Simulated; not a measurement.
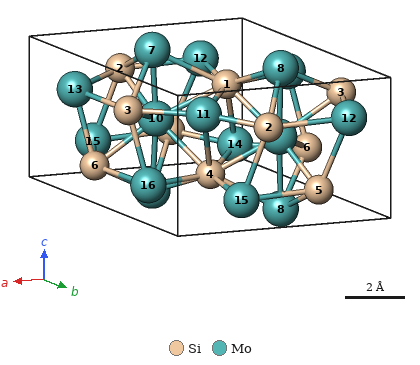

Figure 1. The starting structure (ball-and-stick view of the cell of the calculation, seen at an oblique angle; atoms are numbered from 1 in the order of the input). An atom can appear more than once, as a periodic image.

# Mo₅Si₃: molecular dynamics (part 1 of 6)

The run: molecular dynamics of Mo₅Si₃ (P1, 16 atoms in the cell). Method and program: DFT PBE, scalar-relativistic, plane waves, PAW, no spin polarisation.

The structure derives from a Materials Project entry. It belongs to a series of runs on one base structure; here: dynamics (NVT, Langevin thermostat) at 3000 K, volume × 1.06. Figures and captions count atoms from 1; the log counts them from 0 in places.

## The input
```yaml
crystal:
  lattice:
    - [7.4410962215, 0.0, 0.0]
    - [-3.7205481107, 6.4441783598, 0.0]
    - [0.0, 0.0, 5.1638040329]
  atoms:
    - { symbol: Si, position: [0.3574200344, 0.4075062961, 0.7482923017] }
    - { symbol: Si, position: [0.5686889886, -0.0074272458, 0.714930837] }
    - { symbol: Si, position: [-0.0330808276, 0.6199215713, 0.7300630536] }
    - { symbol: Si, position: [0.5609668378, 0.5897375379, 0.2119337729] }
    - { symbol: Si, position: [0.3304747016, -0.0104462802, 0.2408177743] }
    - { symbol: Si, position: [-0.030707111, 0.3948592785, 0.2433257206] }
    - { symbol: Mo, position: [0.646908096, 0.3221768146, -0.0069430757] }
    - { symbol: Mo, position: [0.2904044174, 0.6761105695, -0.0325015005] }
    - { symbol: Mo, position: [0.3004838903, 0.6798999107, 0.4833895051] }
    - { symbol: Mo, position: [0.6375138263, 0.3334488835, 0.5092590762] }
    - { symbol: Mo, position: [0.7176638192, 0.7699907616, 0.7323606647] }
    - { symbol: Mo, position: [0.207723455, 0.017702118, 0.7475418177] }
    - { symbol: Mo, position: [-0.0278326392, 0.266463715, 0.7320275297] }
    - { symbol: Mo, position: [0.2111212358, 0.255528687, 0.2371556674] }
    - { symbol: Mo, position: [0.6987209211, -0.0027700104, 0.2173144272] }
    - { symbol: Mo, position: [-0.0466261042, 0.7348152847, 0.2448329287] }
basis:
  ecutwfc: 420
kpoints:
  mp_grid: { grid: [3, 3, 4], shift: [0.0, 0.0, 0.5] }
hamiltonian:
  xc: pbe
scf:
  occupations: { method: fermi_dirac, width: 0.2585 }
  lower_state_search: "off"
  convergence: { dr2_threshold: 1.0e-07 }
output:
  forces: true
  stress: true
md:
  timestep: 3.0
  n_steps: 144
  ensemble: nvt_langevin
  temperature: 3000.0
  initial_velocities: maxwell_boltzmann
  seed: 75822
  friction: 0.02
```

Command:
```bash
dft run input.yaml --threads 4 --pin off --max-ram 9216MiB --backend cpu --events-out ev --progress --plain --runs-dir out
```

## Output
```
Warning: md: disabling space-group detection — thermal motion breaks the input geometry's symmetry, so no spatial operation reduces the k-mesh or symmetrises the density; time reversal is kept, so that k and −k are solved as one point where they differ and the mesh holds both, and exact exchange and, on two spinor components, a DFT+U term hold to it where the run has them: on two components no moment then forms, and a state that bears one, which a typed moment (crystal.atoms[].spin; refused beside efield: under a hybrid functional) reaches, can lie lower, under hf by electronvolts; crystal.symmetry.detect: false (a key that needs symmetry detection or time reversal refuses this as the deck is read) with time_reversal: false beside it drops time reversal too
Warning: output.stress: scf.convergence.dr2_threshold = 1e-7 eV (the SCF's general default) is looser than the 1.6e-9 eV advised for a printed stress (1e-10 eV for each atom of the cell: 16). What an SCF threshold leaves in a stress goes as its square root, and in the free energy as the threshold itself, and one threshold admits the most on a small cell: of the crystals measured, under no hybrid functional and no lock of the moments, on runs that ended without the residual-converged pass, on stresses that held no estimate of that error, the worst erred by over 100 MPa in a component at 1e-7 eV an atom and by under 5 at 1e-10. Set scf.convergence.dr2_threshold to 1.6e-9 eV or tighter. The threshold is an SCF's pass mark: one that does not reach it within its budget of iterations ends unconverged, or closes short of it on a stop that the run arms, and scf.convergence.dr2_threshold's page says what that costs each kind of run
band count auto-derived: 109 (N_el = 164.0; filled up to band 82; 99 by the electrons, moments and atoms)
Engine: dft, x86_64-unknown-linux-gnu
Pseudopotentials: kind: paw
Pseudopotential: Si, paw, valence charge 4, recommended cutoff 420 eV (normal), Si.paw
Pseudopotential: Mo, paw, valence charge 14, recommended cutoff 420 eV (normal), Mo.paw
Functional definition: PBE
  parameter kappa = 0.804
  parameter beta = 0.06672455060314922
  exchange = pbe_x(kappa = kappa, mu = beta*pi^2/3)
  correlation = pbe_c(beta = beta)
Crystal: 16 atoms, lattice volume = 247.613 Å³
Basis set: ecut = 420 eV, 4877 PW (Γ), exchange–correlation on 100×100×72 points (8 copies of the dense FFT grid, shifted against one another)
Bands: 109, of which v1, the nominal top of the filled ones, is band 82 counted from 1 (81 counted from 0)
Symmetry: 1 space group operations
k-points: 18 of 36 (time reversal used)
Non-local potential: Si, projectors of the file, l = 0: 2, l = 1: 2, l = 2: 2
Non-local potential: Mo, projectors of the file, l = 0: 3, l = 1: 2, l = 2: 2, l = 3: 1
PAW form: soft (Blöchl's): semilocal exchange-correlation on the pseudo side does not see the compensation charge
PAW one-centre angular grid: Si, 110 points (default); XC on 64 Gauss nodes
PAW one-centre angular grid: Mo, 590 points (default); XC on 64 Gauss nodes
Initial density: superposition of atomic densities (neutral atoms: chi_scale 0, normalization atom), corrected by the library's trained network
Initial wavefunctions: pseudopotential atomic-orbital guess
Functional: x = pbe(κ = 0.804, μ = 0.2195149727645171), c = pbe(β = 0.06672455060314922)
SCF iter   1: F=—  HF=-53380.120967 eV  |F-HF|=—  |Δ(HF+E_count)|=         —  Δρ=4.27e-3  dr2=7.81e-2  ethr=1.77e-3  ⟨swp⟩=5.1  Hψ=7076  notcnv=0
preconditioner: auto → Kerker (q_TF=auto, 2.547 Å⁻¹)  [metal: Δε(μ)=0.014 eV  Ē_g=5.791 eV  σ=0.259 eV  W_gap=0.01  n_scr=58 (ndim 8)  ℏωp=21.6 eV  f_vac=0.000  D(μ)=13.65/eV (n_scr^D=136)]
SCF iter   2: F=—  HF=-53380.118489 eV  |F-HF|=—  |Δ(HF+E_count)|=   2.48e-3  Δρ=2.34e-3  dr2=2.66e-2  ethr=4.76e-5  ⟨swp⟩=2.0  Hψ=2362  notcnv=0
SCF iter   3: F=—  HF=-53380.116512 eV  |F-HF|=—  |Δ(HF+E_count)|=   1.98e-3  Δρ=3.09e-4  dr2=3.25e-4  ethr=1.62e-5  ⟨swp⟩=1.0  Hψ=1962  notcnv=0
SCF iter   4: F=—  HF=-53380.116467 eV  |F-HF|=—  |Δ(HF+E_count)|=   4.47e-5  Δρ=8.85e-5  dr2=2.98e-5  ethr=1.98e-7  ⟨swp⟩=2.0  Hψ=2649  notcnv=0
SCF iter   5: F=—  HF=-53380.116411 eV  |F-HF|=—  |Δ(HF+E_count)|=   5.64e-5  Δρ=1.86e-5  dr2=1.17e-6  ethr=1.82e-8  ⟨swp⟩=2.2  Hψ=2887  notcnv=0
SCF iter   6: F=-53380.116411 eV  HF=-53380.116411 eV  |F-HF|=2.07e-8  |Δ(HF+E_count)|=   1.31e-7  Δρ=4.18e-6  dr2=5.51e-8  ethr=6.10e-11  ⟨swp⟩=4.0  Hψ=6152  notcnv=0
SCF 1 converged in 6 iterations: F = -53380.116411 eV  dr2 = 5.51e-8
  greatest PAW one-centre occupation: 0.998 electrons in one spin orbital (limit 2), on the Mo atom at site 8 (counted from 0), in its partial waves of l = 0
md step     0: t =     0.00 fs  T =  2812.5 K  F+E_penalty+E_count = -53380.11641073 eV  E_kin = 5.816700 eV  P_inst = -5.5035 GPa  (6 SCF iters)
Initial density: handed on by an earlier stage of this run
Initial wavefunctions: those handed on with the density
iter 1 solved again at ethr=1.86e-4 eV; its pass at ethr=3.10e-3 eV (dr2=3.04e-1 eV) is discarded
SCF iter   1: F=—  HF=-53379.941831 eV  |F-HF|=—  |Δ(HF+E_count)|=         —  Δρ=6.62e-3  dr2=3.08e-1  ethr=1.86e-4  ⟨swp⟩=1.0  Hψ=9056  notcnv=0
preconditioner: auto → Kerker (q_TF=auto, 2.547 Å⁻¹)  [metal: Δε(μ)=0.003 eV  Ē_g=5.794 eV  σ=0.259 eV  W_gap=0.00  n_scr=58 (ndim 8)  ℏωp=21.6 eV  f_vac=0.000  D(μ)=13.73/eV (n_scr^D=136)]
SCF iter   2: F=—  HF=-53379.917405 eV  |F-HF|=—  |Δ(HF+E_count)|=   2.44e-2  Δρ=3.71e-3  dr2=1.03e-1  ethr=1.86e-4  ⟨swp⟩=1.0  Hψ=1962  notcnv=0
SCF iter   3: F=—  HF=-53379.904277 eV  |F-HF|=—  |Δ(HF+E_count)|=   1.31e-2  Δρ=4.37e-4  dr2=6.68e-4  ethr=6.25e-5  ⟨swp⟩=2.2  Hψ=2628  notcnv=0
SCF iter   4: F=—  HF=-53379.904209 eV  |F-HF|=—  |Δ(HF+E_count)|=   6.81e-5  Δρ=8.01e-5  dr2=2.47e-5  ethr=4.07e-7  ⟨swp⟩=2.1  Hψ=2752  notcnv=0
SCF iter   5: F=—  HF=-53379.904141 eV  |F-HF|=—  |Δ(HF+E_count)|=   6.82e-5  Δρ=1.58e-5  dr2=8.31e-7  ethr=1.51e-8  ⟨swp⟩=2.0  Hψ=2881  notcnv=0
SCF iter   6: F=-53379.904141 eV  HF=-53379.904141 eV  |F-HF|=1.47e-8  |Δ(HF+E_count)|=   1.41e-7  Δρ=3.33e-6  dr2=3.04e-8  ethr=6.10e-11  ⟨swp⟩=4.0  Hψ=6409  notcnv=0
SCF 2 converged in 6 iterations: F = -53379.904141 eV  dr2 = 3.04e-8
[... from here on the iterations of each SCF are left out, up to the last one ...]
md step     1: t =     3.00 fs  T =  3009.1 K  F+E_penalty+E_count = -53379.90414089 eV  E_kin = 6.223221 eV  P_inst = -5.0069 GPa  (6 SCF iters)
[... from here on the SCF iterations and repeated set-up lines of each step are left out, up to the last step ...]
SCF 3 converged in 7 iterations: F = -53379.469801 eV  dr2 = 4.79e-9
md step     2: t =     6.00 fs  T =  2609.4 K  F+E_penalty+E_count = -53379.46980110 eV  E_kin = 5.396650 eV  P_inst = -4.5917 GPa  (7 SCF iters)
SCF 4 converged in 6 iterations: F = -53378.890366 eV  dr2 = 7.19e-8
md step     3: t =     9.00 fs  T =  2635.1 K  F+E_penalty+E_count = -53378.89036592 eV  E_kin = 5.449801 eV  P_inst = -3.5340 GPa  (6 SCF iters)
SCF 5 converged in 6 iterations: F = -53378.171572 eV  dr2 = 6.66e-8
md step     4: t =    12.00 fs  T =  2861.5 K  F+E_penalty+E_count = -53378.17157247 eV  E_kin = 5.918113 eV  P_inst = -2.0787 GPa  (6 SCF iters)
SCF 6 converged in 5 iterations: F = -53377.493659 eV  dr2 = 6.26e-8
md step     5: t =    15.00 fs  T =  2689.9 K  F+E_penalty+E_count = -53377.49365901 eV  E_kin = 5.563133 eV  P_inst = -1.0565 GPa  (5 SCF iters)
SCF 7 converged in 6 iterations: F = -53377.097982 eV  dr2 = 6.15e-9
md step     6: t =    18.00 fs  T =  2575.8 K  F+E_penalty+E_count = -53377.09798218 eV  E_kin = 5.327217 eV  P_inst = -0.4407 GPa  (6 SCF iters)
SCF 8 converged in 6 iterations: F = -53376.974769 eV  dr2 = 8.98e-9
md step     7: t =    21.00 fs  T =  2387.2 K  F+E_penalty+E_count = -53376.97476934 eV  E_kin = 4.937168 eV  P_inst = -0.3083 GPa  (6 SCF iters)
SCF 9 converged in 6 iterations: F = -53376.977092 eV  dr2 = 6.61e-9
md step     8: t =    24.00 fs  T =  2251.8 K  F+E_penalty+E_count = -53376.97709221 eV  E_kin = 4.657180 eV  P_inst = -0.2970 GPa  (6 SCF iters)
SCF 10 converged in 6 iterations: F = -53377.024953 eV  dr2 = 6.11e-9
md step     9: t =    27.00 fs  T =  2191.5 K  F+E_penalty+E_count = -53377.02495347 eV  E_kin = 4.532409 eV  P_inst = -0.2832 GPa  (6 SCF iters)
SCF 11 converged in 6 iterations: F = -53377.049073 eV  dr2 = 3.13e-8
md step    10: t =    30.00 fs  T =  2632.5 K  F+E_penalty+E_count = -53377.04907317 eV  E_kin = 5.444506 eV  P_inst = 0.2044 GPa  (6 SCF iters)
SCF 12 converged in 6 iterations: F = -53376.993098 eV  dr2 = 1.29e-8
md step    11: t =    33.00 fs  T =  2655.0 K  F+E_penalty+E_count = -53376.99309809 eV  E_kin = 5.491058 eV  P_inst = 0.4680 GPa  (6 SCF iters)
SCF 13 converged in 6 iterations: F = -53376.817558 eV  dr2 = 1.18e-8
md step    12: t =    36.00 fs  T =  2599.6 K  F+E_penalty+E_count = -53376.81755824 eV  E_kin = 5.376415 eV  P_inst = 0.8780 GPa  (6 SCF iters)
SCF 14 converged in 6 iterations: F = -53376.485597 eV  dr2 = 1.21e-8
md step    13: t =    39.00 fs  T =  2436.5 K  F+E_penalty+E_count = -53376.48559661 eV  E_kin = 5.039061 eV  P_inst = 1.4537 GPa  (6 SCF iters)
SCF 15 converged in 6 iterations: F = -53376.094875 eV  dr2 = 1.67e-8
md step    14: t =    42.00 fs  T =  1908.9 K  F+E_penalty+E_count = -53376.09487481 eV  E_kin = 3.947876 eV  P_inst = 1.8026 GPa  (6 SCF iters)
SCF 16 converged in 6 iterations: F = -53375.764172 eV  dr2 = 9.66e-9
md step    15: t =    45.00 fs  T =  1633.2 K  F+E_penalty+E_count = -53375.76417156 eV  E_kin = 3.377669 eV  P_inst = 2.2174 GPa  (6 SCF iters)
SCF 17 converged in 6 iterations: F = -53375.611915 eV  dr2 = 5.98e-9
md step    16: t =    48.00 fs  T =  1371.0 K  F+E_penalty+E_count = -53375.61191526 eV  E_kin = 2.835444 eV  P_inst = 2.2510 GPa  (6 SCF iters)
SCF 18 converged in 6 iterations: F = -53375.650465 eV  dr2 = 6.30e-9
md step    17: t =    51.00 fs  T =  1290.4 K  F+E_penalty+E_count = -53375.65046503 eV  E_kin = 2.668738 eV  P_inst = 2.0950 GPa  (6 SCF iters)
SCF 19 converged in 6 iterations: F = -53375.794398 eV  dr2 = 6.92e-9
md step    18: t =    54.00 fs  T =  1517.7 K  F+E_penalty+E_count = -53375.79439845 eV  E_kin = 3.138867 eV  P_inst = 2.0515 GPa  (6 SCF iters)
SCF 20 converged in 6 iterations: F = -53375.990510 eV  dr2 = 3.92e-9
md step    19: t =    57.00 fs  T =  1921.1 K  F+E_penalty+E_count = -53375.99051028 eV  E_kin = 3.973197 eV  P_inst = 2.0791 GPa  (6 SCF iters)
SCF 21 converged in 6 iterations: F = -53376.151655 eV  dr2 = 4.13e-8
md step    20: t =    60.00 fs  T =  2319.9 K  F+E_penalty+E_count = -53376.15165480 eV  E_kin = 4.798011 eV  P_inst = 2.1277 GPa  (6 SCF iters)
SCF 22 converged in 6 iterations: F = -53376.191247 eV  dr2 = 1.17e-8
md step    21: t =    63.00 fs  T =  2166.0 K  F+E_penalty+E_count = -53376.19124680 eV  E_kin = 4.479629 eV  P_inst = 1.8947 GPa  (6 SCF iters)
SCF 23 converged in 6 iterations: F = -53376.120849 eV  dr2 = 1.09e-8
md step    22: t =    66.00 fs  T =  1963.0 K  F+E_penalty+E_count = -53376.12084927 eV  E_kin = 4.059768 eV  P_inst = 1.8101 GPa  (6 SCF iters)
SCF 24 converged in 6 iterations: F = -53376.060382 eV  dr2 = 2.97e-8
md step    23: t =    69.00 fs  T =  2278.0 K  F+E_penalty+E_count = -53376.06038227 eV  E_kin = 4.711222 eV  P_inst = 2.1037 GPa  (6 SCF iters)
SCF 25 converged in 6 iterations: F = -53376.000373 eV  dr2 = 1.03e-8
md step    24: t =    72.00 fs  T =  2546.2 K  F+E_penalty+E_count = -53376.00037291 eV  E_kin = 5.265939 eV  P_inst = 2.3085 GPa  (6 SCF iters)
SCF 26 converged in 6 iterations: F = -53375.969405 eV  dr2 = 2.67e-8
md step    25: t =    75.00 fs  T =  2481.2 K  F+E_penalty+E_count = -53375.96940528 eV  E_kin = 5.131496 eV  P_inst = 2.1938 GPa  (6 SCF iters)
SCF 27 converged in 6 iterations: F = -53376.149290 eV  dr2 = 1.53e-8
md step    26: t =    78.00 fs  T =  2794.5 K  F+E_penalty+E_count = -53376.14929009 eV  E_kin = 5.779458 eV  P_inst = 2.0993 GPa  (6 SCF iters)
SCF 28 converged in 6 iterations: F = -53376.455949 eV  dr2 = 2.42e-8
md step    27: t =    81.00 fs  T =  3056.4 K  F+E_penalty+E_count = -53376.45594920 eV  E_kin = 6.321072 eV  P_inst = 1.7431 GPa  (6 SCF iters)
SCF 29 converged in 6 iterations: F = -53376.744101 eV  dr2 = 1.74e-8
md step    28: t =    84.00 fs  T =  3378.5 K  F+E_penalty+E_count = -53376.74410082 eV  E_kin = 6.987319 eV  P_inst = 1.4509 GPa  (6 SCF iters)
SCF 30 converged in 6 iterations: F = -53377.044600 eV  dr2 = 2.09e-8
md step    29: t =    87.00 fs  T =  3185.5 K  F+E_penalty+E_count = -53377.04459967 eV  E_kin = 6.588079 eV  P_inst = 0.5990 GPa  (6 SCF iters)
SCF 31 converged in 6 iterations: F = -53377.359537 eV  dr2 = 3.39e-8
md step    30: t =    90.00 fs  T =  3084.9 K  F+E_penalty+E_count = -53377.35953737 eV  E_kin = 6.380037 eV  P_inst = -0.1927 GPa  (6 SCF iters)
SCF 32 converged in 6 iterations: F = -53377.606381 eV  dr2 = 1.15e-8
md step    31: t =    93.00 fs  T =  3408.1 K  F+E_penalty+E_count = -53377.60638141 eV  E_kin = 7.048583 eV  P_inst = -0.4201 GPa  (6 SCF iters)
SCF 33 converged in 6 iterations: F = -53377.761819 eV  dr2 = 1.77e-8
md step    32: t =    96.00 fs  T =  3053.3 K  F+E_penalty+E_count = -53377.76181895 eV  E_kin = 6.314791 eV  P_inst = -1.0279 GPa  (6 SCF iters)
SCF 34 converged in 6 iterations: F = -53377.861754 eV  dr2 = 1.23e-8
md step    33: t =    99.00 fs  T =  3113.6 K  F+E_penalty+E_count = -53377.86175381 eV  E_kin = 6.439345 eV  P_inst = -1.1223 GPa  (6 SCF iters)
SCF 35 converged in 6 iterations: F = -53377.925690 eV  dr2 = 7.54e-9
md step    34: t =   102.00 fs  T =  2904.5 K  F+E_penalty+E_count = -53377.92569011 eV  E_kin = 6.006869 eV  P_inst = -1.3463 GPa  (6 SCF iters)
SCF 36 converged in 6 iterations: F = -53377.888034 eV  dr2 = 9.18e-9
md step    35: t =   105.00 fs  T =  2566.1 K  F+E_penalty+E_count = -53377.88803372 eV  E_kin = 5.307133 eV  P_inst = -1.4742 GPa  (6 SCF iters)
SCF 37 converged in 6 iterations: F = -53377.691601 eV  dr2 = 1.59e-8
md step    36: t =   108.00 fs  T =  2307.0 K  F+E_penalty+E_count = -53377.69160128 eV  E_kin = 4.771224 eV  P_inst = -1.2490 GPa  (6 SCF iters)
SCF 38 converged in 5 iterations: F = -53377.348619 eV  dr2 = 7.08e-8
md step    37: t =   111.00 fs  T =  2457.5 K  F+E_penalty+E_count = -53377.34861856 eV  E_kin = 5.082469 eV  P_inst = -0.4302 GPa  (5 SCF iters)
SCF 39 converged in 6 iterations: F = -53376.878283 eV  dr2 = 1.35e-8
md step    38: t =   114.00 fs  T =  2698.8 K  F+E_penalty+E_count = -53376.87828348 eV  E_kin = 5.581579 eV  P_inst = 0.6482 GPa  (6 SCF iters)
SCF 40 converged in 6 iterations: F = -53376.272717 eV  dr2 = 9.60e-9
md step    39: t =   117.00 fs  T =  2536.8 K  F+E_penalty+E_count = -53376.27271749 eV  E_kin = 5.246591 eV  P_inst = 1.5674 GPa  (6 SCF iters)
SCF 41 converged in 6 iterations: F = -53375.565082 eV  dr2 = 7.46e-8
md step    40: t =   120.00 fs  T =  2965.0 K  F+E_penalty+E_count = -53375.56508166 eV  E_kin = 6.131996 eV  P_inst = 3.1505 GPa  (6 SCF iters)
SCF 42 converged in 6 iterations: F = -53374.947697 eV  dr2 = 1.88e-8
md step    41: t =   123.00 fs  T =  2469.5 K  F+E_penalty+E_count = -53374.94769750 eV  E_kin = 5.107321 eV  P_inst = 3.7511 GPa  (6 SCF iters)
SCF 43 converged in 6 iterations: F = -53374.684838 eV  dr2 = 5.56e-9
md step    42: t =   126.00 fs  T =  2250.4 K  F+E_penalty+E_count = -53374.68483759 eV  E_kin = 4.654234 eV  P_inst = 3.9789 GPa  (6 SCF iters)
SCF 44 converged in 6 iterations: F = -53374.898067 eV  dr2 = 1.24e-8
md step    43: t =   129.00 fs  T =  2317.0 K  F+E_penalty+E_count = -53374.89806653 eV  E_kin = 4.791906 eV  P_inst = 3.6368 GPa  (6 SCF iters)
SCF 45 converged in 6 iterations: F = -53375.483227 eV  dr2 = 1.26e-8
md step    44: t =   132.00 fs  T =  2631.1 K  F+E_penalty+E_count = -53375.48322716 eV  E_kin = 5.441559 eV  P_inst = 2.8844 GPa  (6 SCF iters)
SCF 46 converged in 6 iterations: F = -53376.125043 eV  dr2 = 9.54e-9
md step    45: t =   135.00 fs  T =  2886.7 K  F+E_penalty+E_count = -53376.12504292 eV  E_kin = 5.970146 eV  P_inst = 2.0344 GPa  (6 SCF iters)
SCF 47 converged in 6 iterations: F = -53376.572115 eV  dr2 = 1.17e-8
md step    46: t =   138.00 fs  T =  2905.7 K  F+E_penalty+E_count = -53376.57211500 eV  E_kin = 6.009467 eV  P_inst = 1.3479 GPa  (6 SCF iters)
SCF 48 converged in 6 iterations: F = -53376.771138 eV  dr2 = 1.86e-8
md step    47: t =   141.00 fs  T =  2740.3 K  F+E_penalty+E_count = -53376.77113823 eV  E_kin = 5.667318 eV  P_inst = 0.9477 GPa  (6 SCF iters)
SCF 49 converged in 6 iterations: F = -53376.767048 eV  dr2 = 9.21e-9
md step    48: t =   144.00 fs  T =  3113.5 K  F+E_penalty+E_count = -53376.76704772 eV  E_kin = 6.439270 eV  P_inst = 1.3815 GPa  (6 SCF iters)
SCF 50 converged in 6 iterations: F = -53376.548655 eV  dr2 = 1.22e-8
md step    49: t =   147.00 fs  T =  2686.5 K  F+E_penalty+E_count = -53376.54865533 eV  E_kin = 5.556050 eV  P_inst = 1.5018 GPa  (6 SCF iters)
SCF 51 converged in 6 iterations: F = -53376.137043 eV  dr2 = 6.82e-8
md step    50: t =   150.00 fs  T =  2503.9 K  F+E_penalty+E_count = -53376.13704261 eV  E_kin = 5.178440 eV  P_inst = 2.2461 GPa  (6 SCF iters)
SCF 52 converged in 6 iterations: F = -53375.682489 eV  dr2 = 1.07e-8
md step    51: t =   153.00 fs  T =  1620.0 K  F+E_penalty+E_count = -53375.68248867 eV  E_kin = 3.350498 eV  P_inst = 2.4064 GPa  (6 SCF iters)
SCF 53 converged in 6 iterations: F = -53375.265662 eV  dr2 = 6.78e-9
md step    52: t =   156.00 fs  T =  1915.6 K  F+E_penalty+E_count = -53375.26566224 eV  E_kin = 3.961711 eV  P_inst = 3.5506 GPa  (6 SCF iters)
SCF 54 converged in 6 iterations: F = -53374.889254 eV  dr2 = 1.28e-8
md step    53: t =   159.00 fs  T =  1990.0 K  F+E_penalty+E_count = -53374.88925394 eV  E_kin = 4.115603 eV  P_inst = 4.5265 GPa  (6 SCF iters)
SCF 55 converged in 6 iterations: F = -53374.643402 eV  dr2 = 2.09e-8
md step    54: t =   162.00 fs  T =  1859.9 K  F+E_penalty+E_count = -53374.64340242 eV  E_kin = 3.846581 eV  P_inst = 5.0978 GPa  (6 SCF iters)
SCF 56 converged in 6 iterations: F = -53374.624272 eV  dr2 = 6.51e-9
md step    55: t =   165.00 fs  T =  1913.6 K  F+E_penalty+E_count = -53374.62427207 eV  E_kin = 3.957628 eV  P_inst = 5.3454 GPa  (6 SCF iters)
SCF 57 converged in 6 iterations: F = -53374.687388 eV  dr2 = 6.26e-9
md step    56: t =   168.00 fs  T =  2033.5 K  F+E_penalty+E_count = -53374.68738815 eV  E_kin = 4.205681 eV  P_inst = 5.4757 GPa  (6 SCF iters)
SCF 58 converged in 6 iterations: F = -53374.750199 eV  dr2 = 1.02e-8
md step    57: t =   171.00 fs  T =  2118.2 K  F+E_penalty+E_count = -53374.75019923 eV  E_kin = 4.380756 eV  P_inst = 5.5826 GPa  (6 SCF iters)
SCF 59 converged in 6 iterations: F = -53374.803324 eV  dr2 = 8.70e-9
md step    58: t =   174.00 fs  T =  2068.2 K  F+E_penalty+E_count = -53374.80332426 eV  E_kin = 4.277294 eV  P_inst = 5.5826 GPa  (6 SCF iters)
SCF 60 converged in 6 iterations: F = -53374.758874 eV  dr2 = 3.80e-8
```

Timing: the PBE dynamics run behind this (16 atoms in its input) needed 23 min of wall time on 4 threads of Intel Xeon at 2.7 GHz, with a peak memory of 1.3 GiB. The host was shared, and the program was a development build.
